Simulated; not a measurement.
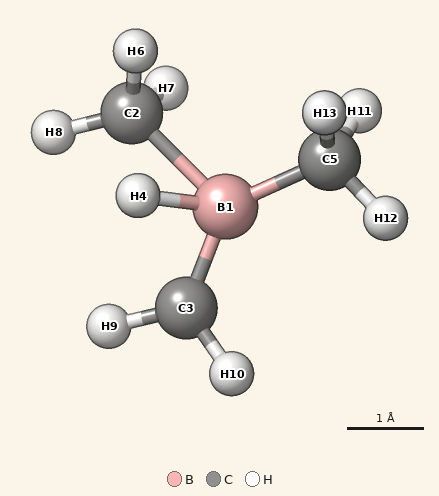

Figure 1. The input geometry (ball-and-stick view, seen at a tilt; atoms are numbered from 1 in the order of the input).

## Run report: C3H9B, single-point calculation

System: C3H9B.
Method: RKS PBE0-D4/def2-TZVPP.

The geometry is a transition state. The reaction was set up to form C2–H4 and to break B1–C2 and C3–H4 (atoms counted from 1 in the order of the input); sticks are drawn by distance alone. The geometry comes from this level: PBE0-D4/def2-TZVP.

**Input**
```yaml
crystal:
  periodic: [false, false, false]
  atoms:
    - {symbol: B, position_ang: [-0.319976, 0.007140, -0.116208]}
    - {symbol: C, position_ang: [1.068883, 0.626184, 0.802456]}
    - {symbol: C, position_ang: [-1.572534, 0.138146, 0.584302]}
    - {symbol: H, position_ang: [0.037769, -0.226180, 1.100239]}
    - {symbol: C, position_ang: [0.122673, -0.707829, -1.441038]}
    - {symbol: H, position_ang: [1.925244, -0.046064, 0.797545]}
    - {symbol: H, position_ang: [1.255234, 1.431590, 0.088617]}
    - {symbol: H, position_ang: [0.951916, 1.090579, 1.784296]}
    - {symbol: H, position_ang: [-1.678864, 0.641185, 1.542411]}
    - {symbol: H, position_ang: [-2.500499, -0.291352, 0.212566]}
    - {symbol: H, position_ang: [0.641463, -0.019772, -2.117745]}
    - {symbol: H, position_ang: [-0.741150, -1.103804, -1.979618]}
    - {symbol: H, position_ang: [0.810041, -1.539823, -1.257723]}
basis:
  gaussian: {orbitals: def2-TZVPP}
hamiltonian: {xc: pbe0, dispersion: d4}
output: {orbitals: {seedname: orbitals}}
```

Hardware: 4 threads of Arm Neoverse V1, 23 GiB of memory available, shared host.

Command:
```bash
dft run in.yaml --threads 4 --pin off --events-out ev --progress --plain --max-ram 9574MiB
```

**Output**
```
Functional definition: PBE0
  name "PBE0"
  cite "Adamo & Barone, J. Chem. Phys. 110, 6158 (1999) doi:10.1063/1.478522"
  cite "Perdew, Burke & Ernzerhof, Phys. Rev. Lett. 77, 3865 (1996) doi:10.1103/PhysRevLett.77.3865"
  parent pbe
  parameter a = 0.25
  parameter kappa = 0.804
  parameter beta = 0.06672455060314922
  exchange = (1 - a)*pbe_x(kappa = kappa, mu = beta*pi^2/3) + a*exact_x
  correlation = pbe_c(beta = beta)
1240 factors; their error is unknown
mean field evaluation 1: about -3916.6012 eV, gradient 7.1e1 eV
mean field evaluation 2: about -3912.9650 eV, gradient 7.5e1 eV
mean field evaluation 4: about -3928.2920 eV, gradient 5.8e0 eV
mean field evaluation 8: about -3928.3725 eV, gradient 5.3e-2 eV
mean field evaluation 16: about -3928.3604 eV, gradient 3.0e-5 eV
mean field -3928.36037998 eV, -144.3645812261 hartree, gradient 3.0e-5 eV, S^2 0.000000; 0 other end points of the search recorded, 0 dependent functions left out
reference -3928.36041240 eV, -144.3645824174 hartree; 16, 16 occupied and 234, 234 virtual orbitals, 1240 factors
Total energy: -3928.53487249 eV, -144.3709937075 hartree
```

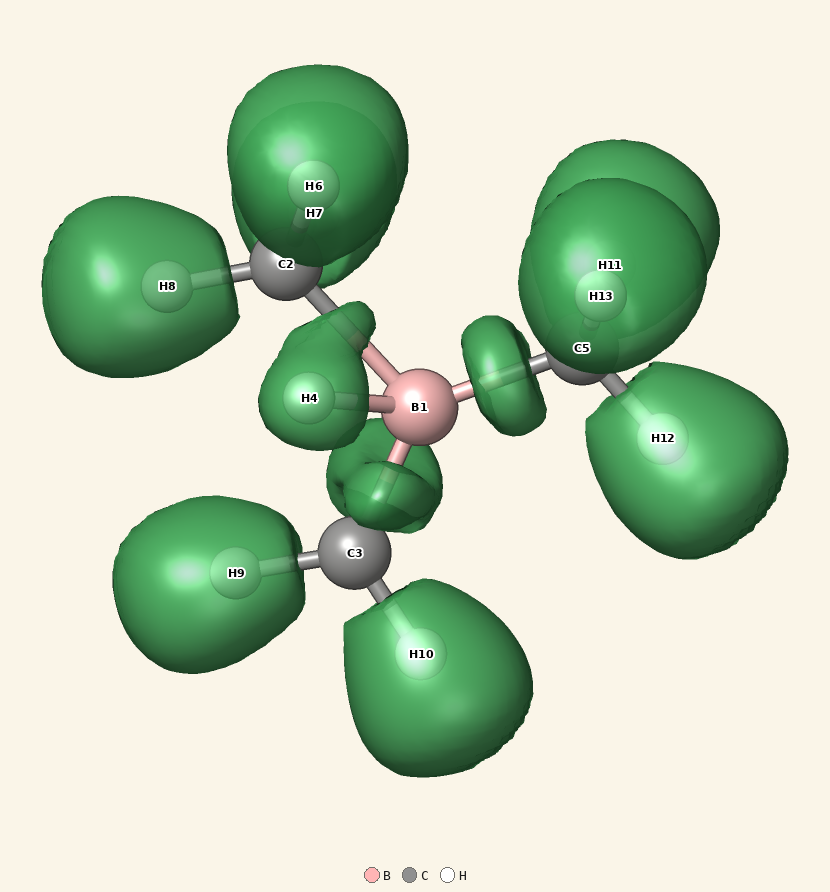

Figure 2. Isosurface of the ELF at 0.8 (green), seen face on. Core shells and regions of very low density are left out. Profiles from the grid: C–B (1.44 Å): the ELF peaks at about 0.95 between the atoms, which marks localised, shared-pair bonding. C–H (1.09 Å): the ELF climbs to about 1 towards the hydrogen, as it does in any bond to H (a covalent bond by its length).

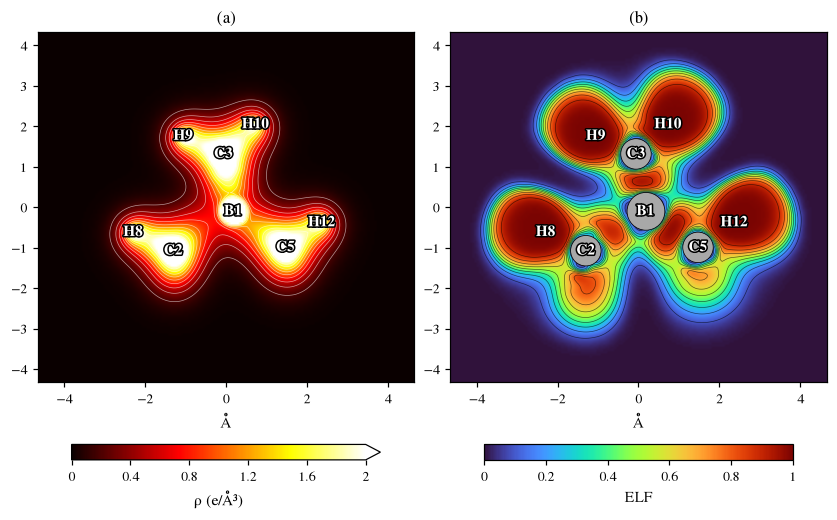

Figure 3. (a) total electron density; (b) electron localisation function on the plane of atoms B1, C2 and H8. Grey discs, where drawn, cover atomic cores. The section cuts through B, C and H sites. C–B (1.44 Å): ρ at the midpoint is about 1.7 e/Å³; the ELF peaks at about 0.95 between the atoms, which marks localised, shared-pair bonding.

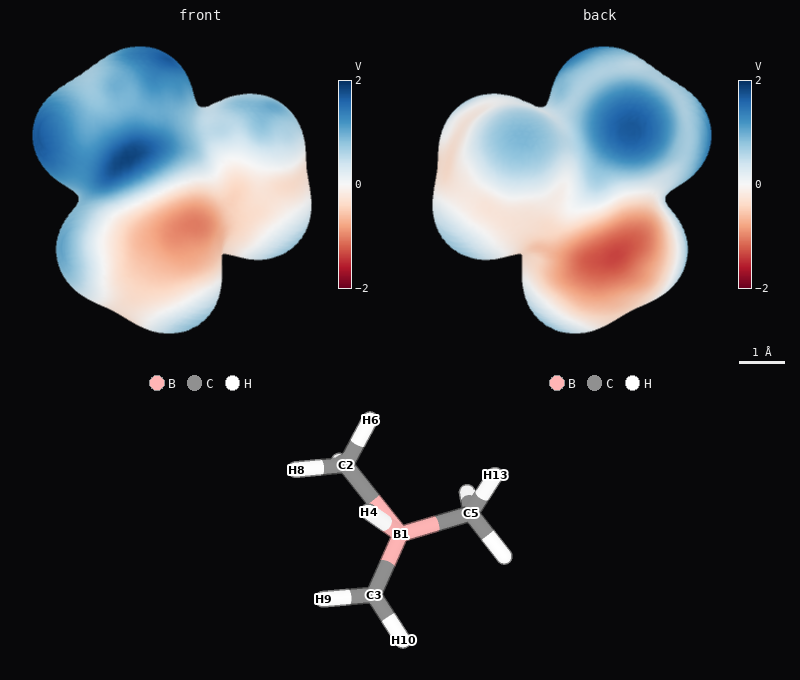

Figure 4. The electrostatic potential painted on the density surface at 0.004 e/bohr³, seen at a tilt and from behind; red is negative and blue positive. The bare structure is drawn below in the same view.

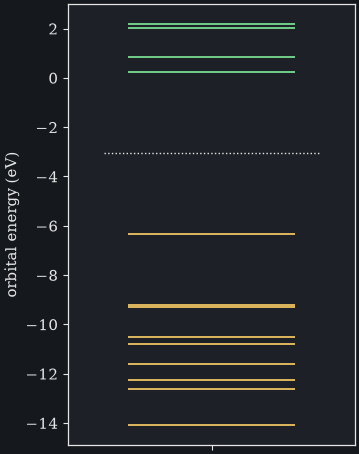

Figure 5. Orbital energies near the frontier; the dotted line parts filled from empty levels, and levels within 0.02 eV of each other stand side by side. Highest filled −6.35 eV, lowest empty 0.24 eV, 6.59 eV apart.

**Results in brief**

| quantity | value |
| --- | --- |
| outcome | converged |
| total energy | −3928.5349 eV |
| mean-field energy | −3928.3604 eV |
| dispersion energy | −0.1745 eV |
| SCF solution under orbital rotations | stable |
| HOMO | −6.35 eV |
| LUMO | 0.24 eV |
| wall time | 2.4 s (CPU time 8.6 s) |
| peak memory | 0.48 GiB |
